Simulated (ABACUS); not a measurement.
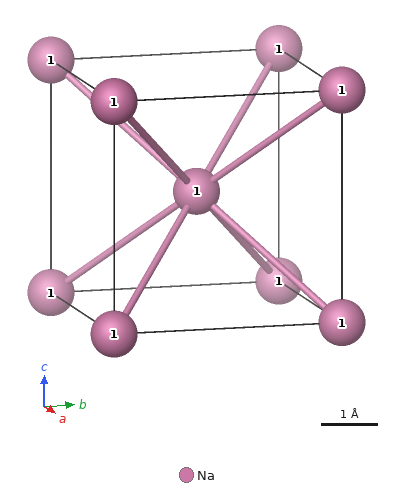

**Figure 1.** The input geometry (ball-and-stick view of the cell 2 times as large as that of the calculation, set on its symmetry axes, seen slightly off an axis; atoms are numbered from 1 in the order of the input). Near neighbours in the crystal (not all of them lie inside the picture): Na has 8 Na at 3.71 Å.

# Band-structure run of Na

System: Na (1 atom in the cell).
Method: Kohn-Sham DFT of a periodic cell, TPSS, SG15 ONCV 1.2 PBE, no spin polarisation (ABACUS 3.10.1).

The structure derives from an entry of the Crystallography Open Database. It belongs to a series of runs on one base structure; here: bands on the converged density.

### The input
```
INPUT_PARAMETERS
suffix              Na
calculation         nscf
basis_type          pw
pseudo_dir          ./
symmetry            -1
dft_functional      MGGA_X_TPSS+MGGA_C_TPSS
ecutwfc             103.0
pseudo_rcut         10
nspin               1
nbands              15
ks_solver           dav
smearing_method     fd
smearing_sigma      0.00367493
scf_thr             1e-08
scf_nmax            100
mixing_type         broyden
mixing_beta         0.7
mixing_tau          1
init_chg            file
pw_diag_thr         1e-07
out_band            1
kpar                4
```

### File STRU
```
ATOMIC_SPECIES
Na 22.9898 Na_ONCV_PBE-1.2.upf

LATTICE_CONSTANT
7.0077106546

LATTICE_VECTORS
-0.5773502692 0.5773502692 0.5773502692
0.5773502692 -0.5773502692 0.5773502692
0.5773502692 0.5773502692 -0.5773502692

ATOMIC_POSITIONS
Cartesian

Na
0.0
1
0.0000000000 0.0000000000 0.0000000000 1 1 1
```

### File KPT
```
K_POINTS
8
Line
0.00000000 0.00000000 0.00000000 10 // G
0.50000000 -0.50000000 0.50000000 10 // H
0.00000000 0.00000000 0.50000000 10 // N
0.00000000 0.00000000 0.00000000 10 // G
0.25000000 0.25000000 0.25000000 10 // P
0.50000000 -0.50000000 0.50000000 1 // H
0.25000000 0.25000000 0.25000000 10 // P
0.00000000 0.00000000 0.50000000 1 // N
```

Machine: 4 threads of AMD EPYC (Zen 3), 16 GiB of memory available, shared host.

Run as:
```bash
OMP_NUM_THREADS=1 mpirun -np 4 abacus > log
```

### Output
```
ABACUS v3.10.1

               Atomic-orbital Based Ab-initio Computation at UStc

 ------------------------------------------------------------------------------------

 READING GENERAL INFORMATION
                           global_out_dir = OUT.Na/
                           global_in_card = INPUT
                               pseudo_dir = ./
                              orbital_dir =
                                    DSIZE = 4
                                    GSIZE = 1

 READING UNITCELL INFORMATION
                                    ntype = 1
                  lattice constant (Bohr) = 7.00771
              lattice constant (Angstrom) = 3.70832

 READING ATOM TYPE 1
                               atom label = Na
                      L=0, number of zeta = 1
                      L=1, number of zeta = 1
                      L=2, number of zeta = 1
             number of atom for this type = 1

                        TOTAL ATOM NUMBER = 1
CARTESIAN COORDINATES ( UNIT =       7.007710654600 Bohr ).
    atom                   x                   y                   z     mag                  vx                  vy                  vz
tauc_Na1            0.0000000000        0.0000000000        0.0000000000  0.0000        0.0000000000        0.0000000000        0.0000000000

                          Volume (Bohr^3) = 264.915
                             Volume (A^3) = 39.2563

 Lattice vectors: (Cartesian coordinate: in unit of a_0)
             -0.57735            +0.57735            +0.57735
             +0.57735            -0.57735            +0.57735
             +0.57735            +0.57735            -0.57735
 Reciprocal vectors: (Cartesian coordinate: in unit of 2 pi/a_0)
                   +0           +0.866025           +0.866025
            +0.866025                  +0           +0.866025
            +0.866025           +0.866025                  +0
 The esolver type has been set to : ksdft_pw

                PAO radial cut off (Bohr) = 10

 Read in pseudopotential file is Na_ONCV_PBE-1.2.upf
                     pseudopotential type = NC
          exchange-correlation functional = PBE
                 nonlocal core correction = 0
                        valence electrons = 9
                                     lmax = 1
                           number of zeta = 0
                     number of projectors = 4
                           L of projector = 0
                           L of projector = 0
                           L of projector = 1
                           L of projector = 1
 XC functional updated to : MGGA_X_TPSS+MGGA_C_TPSS
          exchange-correlation functional = MGGA_X_TPSS+MGGA_C_TPSS
     initial pseudo atomic orbital number = 0

 SETUP THE ELECTRONS NUMBER
            electron number of element Na = 9
      total electron number of element Na = 9
            AUTOSET number of electrons:  = 9
                           occupied bands = 5
                                   NBANDS = 15
                                   NLOCAL = 9

%%%%%%%%%%%%%%%%%%%%%%%%%%%%%%%%%%%%%%%%%%%%%%%%%%%%%%%%%%%%%%%%%%%%%%%%%%%%%%%%%%%%%%%%%%%%%%%%%%%%%%%%%%
 Warning: the number of valence electrons in pseudopotential > 1 for Na: [Ne] 3s1
 Pseudopotentials with additional electrons can yield (more) accurate outcomes, but may be less efficient.
 If you're confident that your chosen pseudopotential is appropriate, you can safely ignore this warning.
%%%%%%%%%%%%%%%%%%%%%%%%%%%%%%%%%%%%%%%%%%%%%%%%%%%%%%%%%%%%%%%%%%%%%%%%%%%%%%%%%%%%%%%%%%%%%%%%%%%%%%%%%%

 SETUP THE PLANE WAVE BASIS
 energy cutoff for charge/potential (unit:Ry) = 412
            fft grid for charge/potential = [ 45, 45, 45 ]
                        fft grid division = [ 1, 1, 1 ]
        big fft grid for charge/potential = [ 45, 45, 45 ]
                                     nbxx = 91125
                                     nrxx = 91125

 SETUP PLANE WAVES FOR CHARGE/POTENTIAL
                    number of plane waves = 37359
                         number of sticks = 1511

 PARALLEL PW FOR CHARGE/POTENTIAL
     PROC   COLUMNS(POT)             PW
        1           1511          37359
 --------------- sum -------------------
        1           1511          37359
                            number of |g| = 315
                                  max |g| = 511.5
                                  min |g| = 0

----------- Double Check Mixing Parameters Begin ------------
mixing_type: broyden
mixing_beta: 0.7
mixing_gg0: 1
mixing_gg0_min: 0.1
mixing_ndim: 8
----------- Double Check Mixing Parameters End ------------

 SETUP K-POINTS
                                    nspin = 1
                                   nkstot = 62
K-POINTS DIRECT COORDINATES
 KPOINTS    DIRECT_X    DIRECT_Y    DIRECT_Z  WEIGHT
       1  0.00000000  0.00000000  0.00000000  1.0000
       2  0.05000000 -0.05000000  0.05000000  1.0000
       3  0.10000000 -0.10000000  0.10000000  1.0000
       4  0.15000000 -0.15000000  0.15000000  1.0000
       5  0.20000000 -0.20000000  0.20000000  1.0000
       6  0.25000000 -0.25000000  0.25000000  1.0000
       7  0.30000000 -0.30000000  0.30000000  1.0000
       8  0.35000000 -0.35000000  0.35000000  1.0000
       9  0.40000000 -0.40000000  0.40000000  1.0000
      10  0.45000000 -0.45000000  0.45000000  1.0000
      11  0.50000000 -0.50000000  0.50000000  1.0000
      12  0.45000000 -0.45000000  0.50000000  1.0000
      13  0.40000000 -0.40000000  0.50000000  1.0000
      14  0.35000000 -0.35000000  0.50000000  1.0000
      15  0.30000000 -0.30000000  0.50000000  1.0000
      16  0.25000000 -0.25000000  0.50000000  1.0000
      17  0.20000000 -0.20000000  0.50000000  1.0000
      18  0.15000000 -0.15000000  0.50000000  1.0000
      19  0.10000000 -0.10000000  0.50000000  1.0000
      20  0.05000000 -0.05000000  0.50000000  1.0000
      21  0.00000000  0.00000000  0.50000000  1.0000
      22  0.00000000  0.00000000  0.45000000  1.0000
      23  0.00000000  0.00000000  0.40000000  1.0000
      24  0.00000000  0.00000000  0.35000000  1.0000
      25  0.00000000  0.00000000  0.30000000  1.0000
      26  0.00000000  0.00000000  0.25000000  1.0000
      27  0.00000000  0.00000000  0.20000000  1.0000
      28  0.00000000  0.00000000  0.15000000  1.0000
      29  0.00000000  0.00000000  0.10000000  1.0000
      30  0.00000000  0.00000000  0.05000000  1.0000
[... 32 further k points ...]

           k-point number in this process = 16
       minimum distributed K point number = 15

[... K-POINTS CARTESIAN COORDINATES: 16 rows ...]

[... K-POINTS DIRECT COORDINATES: 16 rows ...]

 SETUP PLANE WAVES FOR WAVE FUNCTIONS
     energy cutoff for wavefunc (unit:Ry) = 103
              fft grid for wave functions = [ 45, 45, 45 ]
                    number of plane waves = 5775
                         number of sticks = 437

 PARALLEL PW FOR WAVE FUNCTIONS
     PROC   COLUMNS(POT)             PW
        1            437           5775
 --------------- sum -------------------
        1            437           5775

 SETUP NONLOCAL PSEUDOPOTENTIALS IN PLANE WAVE BASIS
 Na non-local projectors:
 projector 1 L=0
 projector 2 L=0
 projector 3 L=1
 projector 4 L=1
      TOTAL NUMBER OF NONLOCAL PROJECTORS = 8

 Init Non-Local PseudoPotential table :
 Init Non-Local-Pseudopotential done.

                                     npwx = 4729

 -------------------------------------------
 NONSELF-CONSISTENT
 -------------------------------------------
                                 init_chg = file
 try to read charge from file
 Read in the charge density: OUT.Na//Na-CHARGE-DENSITY.restart
 try to read kinetic energy density from file
 Read in the kinetic energy density: OUT.Na//Na-TAU-DENSITY.restart

 PW ALGORITHM --------------- ION=   1  ELEC=   1--------------------------------
 k(1/62) Iter steps (avg)=11 threshold=1e-07
 k(2/62) Iter steps (avg)=14 threshold=1e-07
 k(3/62) Iter steps (avg)=12 threshold=1e-07
 k(4/62) Iter steps (avg)=13 threshold=1e-07
 k(5/62) Iter steps (avg)=13 threshold=1e-07
 k(6/62) Iter steps (avg)=13 threshold=1e-07
 k(7/62) Iter steps (avg)=15 threshold=1e-07
 k(8/62) Iter steps (avg)=20 threshold=1e-07
 k(9/62) Iter steps (avg)=16 threshold=1e-07
 k(10/62) Iter steps (avg)=14 threshold=1e-07
 k(11/62) Iter steps (avg)=12 threshold=1e-07
 k(12/62) Iter steps (avg)=16 threshold=1e-07
 k(13/62) Iter steps (avg)=15 threshold=1e-07
 k(14/62) Iter steps (avg)=16 threshold=1e-07
 k(15/62) Iter steps (avg)=17 threshold=1e-07
 k(16/62) Iter steps (avg)=17 threshold=1e-07
[... levels at 16 k points of this process ...]

 Density error is 0.00000000000
                          Error Threshold = 1.00000000000e-07
----------------------------------------------------------
     Energy           Rydberg                 eV
----------------------------------------------------------
 E_KohnSham     -85.2001091870       -1159.2069551651
 E_KS(sigma->0) -85.1998643411       -1159.2036238653
 E_Harris       -85.2001091870       -1159.2069551651
 E_band         -17.9432090683       -244.1298837342
 E_one_elec     -70.9836475239       -965.7820711483
 E_Hartree      34.7417453799        472.6856956316
 E_xc           -12.5285366098       -170.4594854954
 E_Ewald        -36.4291807413       -495.6444315535
 E_entropy(-TS) -0.0004896919        -0.0066625995
 E_descf        0.0000000000         0.0000000000
 E_exx          0.0000000000         0.0000000000
 E_Fermi        0.1904430434         2.5911105345
----------------------------------------------------------

 charge density convergence is achieved
 final etot is -1159.2069552 eV
 EFERMI = 2.5911105345 eV

 STATE ENERGY(eV) AND OCCUPATIONS    NSPIN == 1
 1/16 kpoint (Cartesian) = 0.0000 0.0000 0.0000 (4729 pws)
       1       -51.7958      0.0322581
       2       -23.4776      0.0322581
       3       -23.4776      0.0322581
       4       -23.4776      0.0322581
       5       -1.38183      0.0322581
       6        13.1686        0.00000
       7        13.1686        0.00000
       8        13.1686        0.00000
       9        14.0482        0.00000
      10        14.0482        0.00000
      11        14.4278        0.00000
      12        14.4278        0.00000
      13        14.4278        0.00000
      14        15.1009        0.00000
      15        15.1009        0.00000

 2/16 kpoint (Cartesian) = 0.0000 0.086603 0.0000 (4689 pws)
       1       -51.7957      0.0322581
       2       -23.4785      0.0322581
       3       -23.4781      0.0322581
       4       -23.4781      0.0322581
       5       -1.29791      0.0322581
       6        12.3039    1.39483e-86
       7        12.3039    1.39483e-86
       8        12.6775        0.00000
       9        13.2496        0.00000
      10        13.6388        0.00000
      11        14.8112        0.00000
      12        14.8112        0.00000
      13        15.3590        0.00000
      14        15.8110        0.00000
      15        15.8110        0.00000

 3/16 kpoint (Cartesian) = 0.0000 0.17321 0.0000 (4697 pws)
       1       -51.7955      0.0322581
       2       -23.4809      0.0322581
       3       -23.4794      0.0322581
       4       -23.4794      0.0322581
       5       -1.04698      0.0322581
       6        11.1133    3.06317e-76
       7        11.1133    3.06317e-76
       8        11.2959    7.93359e-78
       9        12.8339        0.00000
      10        13.4924        0.00000
      11        15.0729        0.00000
      12        15.0729        0.00000
      13        15.7981        0.00000
      14        17.4251        0.00000
      15        17.4251        0.00000

 4/16 kpoint (Cartesian) = 0.0000 0.25981 0.0000 (4689 pws)
       1       -51.7952      0.0322581
       2       -23.4843      0.0322581
       3       -23.4815      0.0322581
       4       -23.4815      0.0322581
       5      -0.631261      0.0322581
       6        10.0246    8.75765e-67
       7        10.0246    8.75764e-67
       8        10.0735    3.29354e-67
       9        11.9242    2.76850e-83
      10        13.8969        0.00000
      11        15.4260        0.00000
      12        15.4260        0.00000
      13        16.2690        0.00000
      14        19.2996        0.00000
      15        19.2996        0.00000

 5/16 kpoint (Cartesian) = 0.0000 0.34641 0.0000 (4657 pws)
       1       -51.7949      0.0322581
       2       -23.4880      0.0322581
       3       -23.4842      0.0322581
       4       -23.4842      0.0322581
       5     -0.0543789      0.0322581
       6        9.01305    5.34963e-58
       7        9.07577    1.52615e-58
       8        9.07577    1.52614e-58
       9        11.0179    2.06443e-75
      10        14.4629        0.00000
      11        15.9096        0.00000
      12        15.9096        0.00000
      13        16.6177        0.00000
      14        19.8258        0.00000
      15        21.3509        0.00000

 6/16 kpoint (Cartesian) = 0.0000 0.43301 0.0000 (4661 pws)
       1       -51.7945      0.0322581
       2       -23.4915      0.0322581
       3       -23.4872      0.0322581
       4       -23.4872      0.0322581
       5       0.678730      0.0322581
       6        8.11537    3.35365e-50
       7        8.27391    1.40749e-51
       8        8.27391    1.40748e-51
       9        10.1729    4.50738e-68
      10        15.1901        0.00000
      11        16.0308        0.00000
      12        16.5287        0.00000
      13        16.5287        0.00000
      14        18.9831        0.00000
      15        23.5475        0.00000

[... levels at 10 further k points ...]

 --------------------------------------------
 !FINAL_ETOT_IS -1159.206955165070 eV
 --------------------------------------------

 Output bands in file: OUT.Na/BANDS_1.dat
```

### Standard output
```
ABACUS v3.10.1

               Atomic-orbital Based Ab-initio Computation at UStc

 dft_functional readin is: MGGA_X_TPSS+MGGA_C_TPSS
 dft_functional in pseudopot file is: PBE
 Please make sure this is what you need

%%%%%%%%%%%%%%%%%%%%%%%%%%%%%%%%%%%%%%%%%%%%%%%%%%%%%%%%%%%%%%%%%%%%%%%%%%%%%%%%%%%%%%%%%%%%%%%%%%%%%%%%%
 Warning: the number of valence electrons in pseudopotential > 1 for Na: [Ne] 3s1
 Pseudopotentials with additional electrons can yield (more) accurate outcomes, but may be less efficient.
 If you're confident that your chosen pseudopotential is appropriate, you can safely ignore this warning.
%%%%%%%%%%%%%%%%%%%%%%%%%%%%%%%%%%%%%%%%%%%%%%%%%%%%%%%%%%%%%%%%%%%%%%%%%%%%%%%%%%%%%%%%%%%%%%%%%%%%%%%%%

 UNIFORM GRID DIM        : 45 * 45 * 45
 UNIFORM GRID DIM(BIG)   : 45 * 45 * 45
func,idMGGA_X_TPSS 202
func,idMGGA_C_TPSS 231
 ---------------------------------------------------------
 ---------------------------------------------------------
 SPIN    KPOINTS         PROCESSORS  THREADS
 1       62              4           4
 ---------------------------------------------------------
 Use plane wave basis
 ---------------------------------------------------------
 ELEMENT NATOM       XC
 Na      1
 ---------------------------------------------------------
 Initial plane wave basis and FFT box
 ---------------------------------------------------------
 -------------------------------------------
 NONSELF-CONSISTENT :
 -------------------------------------------
 START CHARGE      : file
 ITER       ETOT/eV          EDIFF/eV         DRHO         DKIN     TIME/s
 DA1     -1.15920696e+03   0.00000000e+00   0.0000e+00   0.0000e+00  22.07
```

### Key numbers

| quantity | value |
| --- | --- |
| outcome | converged |
| space group (tolerance 0.01 Å) | Im-3m (229) |
| electrons treated | 9 |
| Fermi energy of the self-consistent step | 1.772 eV |
| wall time | 24 s (CPU time 92 s) |
| peak memory | 0.4 GiB |
